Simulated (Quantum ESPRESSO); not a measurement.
# LiTiO2 (R-3m): the O K absorption edge, part 3 of 3

What does one-electron theory with a core hole give for the O K edge of LiTiO2 (R-3m)?

Quantum ESPRESSO 7.5; X-ray absorption near-edge structure, plane-wave PAW LDA+U, one-electron final states by a Lanczos continued fraction.

So far. Step 8 (Spectrum with XCH, O atom 2): Main maxima below 24 eV (height): 0.8 eV (0.92), 3.1 eV (1.76), 7.0 eV (1.74), 8.4 eV (2.24), 11.8 eV (1.54) and 23.1 eV (0.65).  Step 8 (Spectrum with XCH, O atom 2): The total-energy difference is 534.90 eV. One term is added: -8.83 eV, since the hole is spin-paired here and a spin-polarised one costs that much less in the free atom (computed apart). The photon energy is then 526.07 eV.

**9. Another broadening**

The final state's lifetime shortens with energy, so measured features broaden above the edge; the saved Lanczos coefficients are redrawn with a width that grows.

xspectra_plot.in

```
&input_xspectra
   calculation='xanes_dipole', edge='K'
   prefix='x', outdir='tmp', xiabs=2, xe0=11.7933
   xonly_plot=.true., x_save_file='xanes.sav'
   xniter=3000, xcheck_conv=20, xerror=0.005
   xcoordcrys=.false., xepsilon(1)=1, xepsilon(2)=0, xepsilon(3)=0
/
&plot
   xnepoint=413, xemin=-10, xemax=45, terminator=.true., cut_occ_states=.true.
   gamma_mode='variable', gamma_energy(1)=4, gamma_energy(2)=25, gamma_value(1)=0.3, gamma_value(2)=2.5
/
&pseudos
   filecore='../O.wfc'
/
&cut_occ
   cut_desmooth=0.1, cut_stepl=0.05, cut_stepu=0.05, cut_ierror=1e-5
/
6 6 6 0 0 0
```

Started as:

```
$ OMP_NUM_THREADS=1 xspectra.x -in xspectra_plot.in > xspectra_plot.out
```

Log:

```text
     [... banner and references ...]
Reading input_file
     -------------------------------------------------------------------------

     calculation: xanes_dipole

     xonly_plot: TRUE
        => only the spectrum plot

     main plot parameters:
        cut_occ_states: TRUE
        gamma_mode:  variable
        -> first, constant up to point ( 4.00, 0.30) [eV]
        -> then, linear up to point (25.00, 2.50) [eV]
        -> finally, constant up to xemax
        xemin [eV]: -10.00
        xemax [eV]:  45.00
        xnepoint:  413
[...]
xemin [eV]: -10.00
        xemax [eV]:  45.00
        xnepoint:  413
        energy-dependent broadening parameter:
         -> first, constant up to point ( 4.00, 0.30) [eV]
         -> then, linear up to point (25.00, 2.50) [eV]
         -> finally, constant up to xemax
        Core level energy [eV]:  -543.1
         (from electron binding energy of neutral atoms in X-ray data booklet)

     Cross-section successfully written in xanes.dat

     -------------------------------------------------------------------------
                                END JOB XSpectra
     -------------------------------------------------------------------------
[key lines of the parts left out:]
Fermi level [eV]:  12.1376
```

It took 6.2 s on 1 MPI rank of Arm Neoverse V2, shared host; peak memory 0.05 GiB.

With a Lorentzian half width 0.3 eV up to 4 eV, rising linearly to 2.5 eV at 25 eV, the maxima are 0.8 eV (0.96), 3.1 eV (2.01) and 8.3 eV (1.87).

**10. The atom with a core hole**

The transition-state run needs a data set with half a core electron removed.

O.lda-n-kjpaw-1shch.ld1.in

```
&input
   title='O', zed=8., rel=1, iswitch=3, dft='PZ',
   config='1s1.5 2s2 2p4.5'
/
&inputp
   file_pseudopw='O.lda-n-kjpaw-1shch.UPF', author='',
   lpaw=.true.,
   pseudotype=3,
   lloc=-1,
   rcloc=1.1,
   which_augfun='PSQ',
   rmatch_augfun_nc=.true.,
   nlcc=.true.,
   new_core_ps=.true.,
   rcore=0.7,
   tm=.true.,
   zval=6.5,
   lgipaw_reconstruction=.true., use_paw_as_gipaw=.true.
/
4
2S  1  0  2.00  0.00  1.00  1.30  0.0
2S  1  0  0.00  1.00  1.00  1.30  0.0
2P  2  1  4.50  0.00  0.90  1.35  0.0
2P  2  1  0.00  0.05  0.90  1.35  0.0
```

Started as:

```
$ ld1.x < O.lda-n-kjpaw-1shch.ld1.in > O.lda-n-kjpaw-1shch.ld1.out
```

Log:

```text
     [... banner and references ...]
PAW data will be used for GIPAW calculation
     --------------------------- All-electron run ----------------------------

     O
     scalar relativistic calculation

     atomic number is  8.00
     dft =PZ   lsd =0 sic =0 latt =0  beta=0.20 tr2=1.0E-14
     Exchange-correlation= PZ
                           (   1   1   0   0   0   0   0)
     mesh =1095 r(mesh) =  99.04343 a.u. xmin = -7.00 dx = 0.01250
     1 Ry =  13.60569312 eV, c = 137.03599908

     n l     nl                  e(Ry)          e(Ha)          e(eV)
[...]
2 1     2P   1( 4.50)       -0.76947       -0.76948        0.00001

     eps = 2.3E-17  iter =  4

     Etot =    -130.075694 Ry,     -65.037847 Ha,   -1769.769971 eV
     Etotps =   -44.927355 Ry,     -22.463677 Ha,    -611.267805 eV

     Ekin =      40.340910 Ry,      20.170455 Ha,     548.866042 eV
     Encl =    -105.243412 Ry,     -52.621706 Ha,   -1431.909565 eV
     Ehrt =      34.026261 Ry,      17.013130 Ha,     462.950861 eV
     Ecxc =     -14.051114 Ry,      -7.025557 Ha,    -191.175143 eV
     (Ecc =      -0.129215 Ry,      -0.064608 Ha,      -1.758062 eV)

     ---------------------- End of pseudopotential test ----------------------
```

Run time: 0.68 s. Hardware: 1 MPI rank; peak memory 0.12 GiB.

**11. Supercell with HCH, O atom 2**

The holes are 5.8 Å apart. Half a hole is Slater's transition state, a compromise that weakens the attraction.

Changed against the first core-hole run: core hole from full to half.

scf.in

```
&control
   calculation='scf', prefix='x', pseudo_dir='../pp', outdir='tmp', tprnfor=.true.
/
&system
   ibrav=0, nat=16, ntyp=4, nbnd=66
   ecutwfc=52, ecutrho=560
   occupations='smearing', smearing='mv', degauss=0.015
   tot_charge=0.5
/
&electrons
   conv_thr=1.6e-07, electron_maxstep=120
   mixing_beta=0.3, mixing_mode='local-TF'
/
ATOMIC_SPECIES
Ti 1.0 Ti.lda-spn-kjpaw.UPF
O0 1.0 O.lda-n-kjpaw-1shch.UPF
O 1.0 O.lda-n-kjpaw.UPF
Li 1.0 Li.lda-sl-kjpaw.UPF
CELL_PARAMETERS angstrom
  -2.91643198 5.05140837 0.00000000
  2.91643198 5.05140837 0.00000000
  0.00000000 -3.36760558 -5.01178884
ATOMIC_POSITIONS crystal
Ti   0.00000000 0.00000000 0.00000000
Ti   0.50000000 0.00000000 0.00000000
Ti   0.00000000 0.50000000 0.00000000
Ti   0.50000000 0.50000000 0.00000000
O0   0.25401000 0.25401000 0.76203000
O    0.75401000 0.25401000 0.76203000
O    0.25401000 0.75401000 0.76203000
O    0.75401000 0.75401000 0.76203000
O    0.74599000 0.74599000 0.23797000
O    0.24599000 0.74599000 0.23797000
O    0.74599000 0.24599000 0.23797000
O    0.24599000 0.24599000 0.23797000
Li   0.50000000 0.50000000 0.50000000
Li   0.00000000 0.50000000 0.50000000
Li   0.50000000 0.00000000 0.50000000
Li   0.00000000 0.00000000 0.50000000
K_POINTS automatic
5 5 5 0 0 0
HUBBARD (ortho-atomic)
U Ti-3d 3
```

Started as:

```
$ OMP_NUM_THREADS=1 mpirun --oversubscribe --bind-to none -np 4 pw.x -nk 4 -in scf.in > scf.out
```

Log:

```text
     [... banner and references ...]
[banner, memory and clock lines left out]
using ibrav=0 with symmetry is DISCOURAGED, use correct ibrav instead

     G-vector sticks info

     bravais-lattice index     =            0
     lattice parameter (alat)  =      11.0225  a.u.
     unit-cell volume          =     996.5147 (a.u.)^3
     number of atoms/cell      =           16
     number of atomic types    =            4
     number of electrons       =       108.00
     number of Kohn-Sham states=           66
     kinetic-energy cutoff     =      52.0000  Ry
     charge density cutoff     =     560.0000  Ry
     scf convergence threshold =      1.6E-07
     mixing beta               =       0.3000
     number of iterations used =            8  local-TF  mixing
     Exchange-correlation= SLA  PZ   NOGX NOGC
                           (   1   1   0   0   0   0   0)
     Hubbard projectors: ortho-atomic
     Hubbard parameters of DFT+U (Dudarev formulation) in eV:
     U(Ti-3d) =  3.0000

     Internal variables: lda_plus_u =T, lda_plus_u_kind = 0

     Internal variables: orbital_resolved =F, hub_pot_fix =F, apply_U = F

     celldm(1)=  11.022515  celldm(2)=   0.000000  celldm(3)=   0.000000
     celldm(4)=   0.000000  celldm(5)=   0.000000  celldm(6)=   0.000000

     crystal axes: (cart. coord. in units of alat)
               a(1) = (  -0.500000   0.866025   0.000000 )
               a(2) = (   0.500000   0.866025   0.000000 )
               a(3) = (   0.000000  -0.577350  -0.859233 )

     reciprocal axes: (cart. coord. in units 2 pi/alat)
               b(1) = ( -1.000000  0.577350 -0.387943 )
[...]
0.021  0.000  0.019  0.235  0.000
      -0.000  0.032 -0.000  0.000  0.264

     Number of occupied Hubbard levels =    9.8728

          k = 0.0000 0.0000-0.0000 (  6297 PWs)   bands (ev):

   -47.0578 -46.9017 -46.8421 -46.8421 -33.5768 -33.5532 -33.5532 -33.3983
   -23.9670 -23.9670 -23.8905 -23.5944 -23.4524 -23.4524 -23.4466 -23.3777
   -23.3679 -23.3679 -23.2645 -23.2645 -10.0813  -8.6717  -7.8939  -7.8939
[...]
6.8798   7.3415   7.7215   7.7215  10.4627  10.5280  10.5280  11.7472
    11.7476  12.0736  13.2370  13.2570  13.2583  13.3944  13.3953  13.4280
    14.3970  14.6669

     [... bands of 18 further k-points ...]

     the Fermi energy is    11.4250 ev

!    total energy              =   -1111.38198719 Ry
     total all-electron energy =     -8054.742657 Ry
     estimated scf accuracy    <       0.00000011 Ry
     smearing contrib. (-TS)   =      -0.00105057 Ry
     internal energy E=F+TS    =   -1111.38093662 Ry

     The total energy is F=E-TS. E is the sum of the following terms:
     one-electron contribution =    -299.64088814 Ry
     hartree contribution      =     201.39209681 Ry
     xc contribution           =    -146.97716951 Ry
     ewald contribution        =    -552.61813830 Ry
     Hubbard energy            =       0.81637221 Ry
     one-center paw contrib.   =    -314.35320968 Ry

     convergence has been achieved in  27 iterations

     Forces acting on atoms (cartesian axes, Ry/au):

     atom    1 type  1   force =     0.00000000    0.00000000   -0.00013296
     atom    2 type  1   force =    -0.02732726   -0.01577740   -0.02195222
     atom    3 type  1   force =     0.02732726   -0.01577740   -0.02195222
[...]
atom   15 type  4   force =    -0.00729724    0.00421306    0.00669689
     atom   16 type  4   force =    -0.00000000   -0.00842613    0.00669689

     Total force =     0.092797     Total SCF correction =     0.000227

     XML data file, charge density, pseudopotentials, collected wavefunctions
```

Run time: 6.6 min. Hardware: 4 MPI ranks; peak memory 0.43 GiB.

Energy with the hole: -109590.357 eV, cores included.

**12. Spectrum with HCH, O atom 2**

Changed against the first core-hole run: core hole from full to half.

xspectra.in

```
&input_xspectra
   calculation='xanes_dipole', edge='K'
   prefix='x', outdir='tmp', xiabs=2, xe0=11.425
   xonly_plot=.false., x_save_file='xanes.sav'
   xniter=3000, xcheck_conv=20, xerror=0.005
   xcoordcrys=.false., xepsilon(1)=1, xepsilon(2)=0, xepsilon(3)=0
/
&plot
   xnepoint=413, xemin=-10, xemax=45, terminator=.true., cut_occ_states=.true.
   xgamma=0.4
/
&pseudos
   filecore='../O.wfc'
/
&cut_occ
   cut_desmooth=0.1, cut_stepl=0.05, cut_stepu=0.05, cut_ierror=1e-5
/
6 6 6 0 0 0
```

Started as:

```
$ OMP_NUM_THREADS=1 mpirun --oversubscribe --bind-to none -np 4 xspectra.x -nk 4 -in xspectra.in > xspectra.out
```

Log:

```text
     [... banner and references ...]
Reading input_file

     calculation: xanes_dipole

     xepsilon  [cartesian coordinates]:   1.000000   0.000000   0.000000

     xonly_plot: FALSE
        => complete calculation: Lanczos + spectrum plot

     filecore (core-wavefunction file): ../O.wfc

     main plot parameters:
        cut_occ_states: TRUE
        gamma_mode:  constant
        -> using xgamma [eV]:  0.40
        xemin [eV]: -10.00
        xemax [eV]:  45.00
        xnepoint:  413
        xe0 [eV]:  11.425000 (energy zero read in input file)

[...]
okvan= T
        |   Norm of the initial Lanczos vector: 0.11261376E+00
[...]
!   => CONVERGED at iter    340 with error=  0.00389613
        |-------------------------------------------------------------
     [... 51 further k-points ...]
        ! k-point #    54:  ( 0.1667,  0.2887, -1.1638),  0.0093,   1
        |-------------------------------------------------------------
 okvan= T
        |   Norm of the initial Lanczos vector: 0.11261363E+00
[...]
|   Estimated error at iter    500:   0.00542856
        |   Estimated error at iter    520:   0.00516328
        !   => CONVERGED at iter    540 with error=  0.00299656
```

Wall time 7.9 min (4 MPI ranks); peak memory 0.05 GiB.

The run was cut off at its time limit.

The time allowed ran out, so this step gives no result.

**13. What the core hole does**

Both curves are counted from their own zero, so only the shift of weight within the empty states shows.

```tsv
E (eV)	no hole	XCH
-2.0	0.07	0.07
-1.0	0.14	0.13
0.0	0.61	0.57
1.0	1.01	0.91
2.0	0.82	0.77
3.0	1.80	1.72
4.0	0.71	0.79
5.0	0.52	1.03
6.0	0.83	1.51
7.0	1.19	1.74
8.0	1.26	1.99
9.0	1.77	1.90
10.0	1.83	1.06
11.0	1.31	1.01
12.0	1.81	1.43
13.0	1.40	0.80
14.0	0.78	0.45
15.0	0.50	0.43
16.0	0.62	0.57
17.0	0.47	0.48
18.0	0.58	0.53
19.0	0.41	0.38
20.0	0.30	0.30
21.0	0.26	0.35
22.0	0.39	0.53
23.0	0.47	0.65
24.0	0.49	0.61
25.0	0.43	0.60
26.0	0.43	0.91
27.0	0.64	1.07
28.0	0.81	1.30
29.0	0.93	1.14
30.0	0.82	1.20
31.0	1.04	1.36
32.0	1.40	1.07
```

With each curve scaled to its own mean, the area from −2 to 6 eV with the hole is 6.6 against 6.0, and the centre of weight from −1 to 20 eV moves by -0.6 eV (first and strongest maxima below 20 eV: 0.9 eV (1.02), 3.2 eV (1.95), 9.6 eV (2.06) and 12.2 eV (1.93) without the hole, 0.8 eV (0.92), 3.1 eV (1.76), 7.0 eV (1.74) and 8.4 eV (2.24) with it); the shape changes all the same, by 35 % r.m.s.

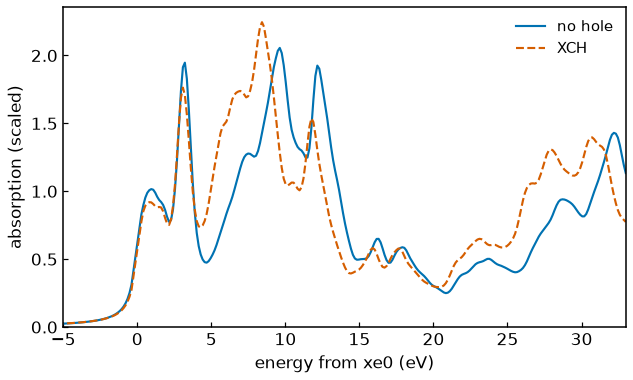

The O K edge with and without the core hole, each from its own zero; the highest intensity below 16 eV lies at 8.4 eV with the hole.

**14. What came out**

```
absorber and edge                               : O K, atom 2 of the ground-state input (counted from 1)
surroundings                                    : 3 Ti at 2.06 Å and 3 Li at 2.14 Å (distorted octahedral, site symmetry 3m)
highest intensity below 16 eV                   : 8.4 eV above the zero, height 2.24
photon energy of the zero, with the added terms : 526.1 eV (raw 534.9 eV; LDA puts this hole about 4 eV below PBE, itself good to a few eV)
```

The O K edge of atom 2, with 3 Ti at 2.06 Å and 3 Li at 2.14 Å (distorted octahedral, site symmetry 3m), has its highest intensity of the first 16 eV at 8.4 eV above the zero, near 534 eV in photon energy (LDA puts this hole about 4 eV below PBE, itself good to a few eV), 2.2 times the mean level of the first 20 eV (Lorentzian half width 0.4 eV). With each curve scaled to its own mean, the area from −2 to 6 eV with the hole is 6.6 against 6.0, and the centre of weight from −1 to 20 eV moves by -0.6 eV (first and strongest maxima below 20 eV: 0.9 eV (1.02), 3.2 eV (1.95), 9.6 eV (2.06) and 12.2 eV (1.93) without the hole, 0.8 eV (0.92), 3.1 eV (1.76), 7.0 eV (1.74) and 8.4 eV (2.24) with it); the shape changes all the same, by 35 % r.m.s. At the O K edge of atom 2 polarisation matters most near 5.9 eV, where the curves differ by 0.8 on this scale. The primitive cell holds an odd number of electrons, so a spin-paired run has to come out metallic; that is right for a metal, but some such compounds are magnetic or distorted insulators. The holes are only 5.8 Å apart, so the shape is probably not converged with cell size; no larger cell was run here. The structure is a computed Materials Project entry and may be a hypothetical form.

[Banner, clock and machine lines of the logs are left out without a mark of their own.]

[Logs are printed without paths, hosts, clocks, repeated set-up lines and the standing remarks that a program may print on its own settings, such as how far it seeks lower states.]

[Hosts, paths, dates, database ids (printed as entryN), source tags and the programs' standing remarks are cut or masked in the printed files.]

[Lists of maxima count a maximum above −3 eV only where it reaches 4 % of the highest in the window and stands out from its surroundings by 2 % of it (1.5 % where it reaches 55 %); shoulders and weaker maxima are passed over, and of the rest the first, up to two pre-edge ones and the few strongest are named.]
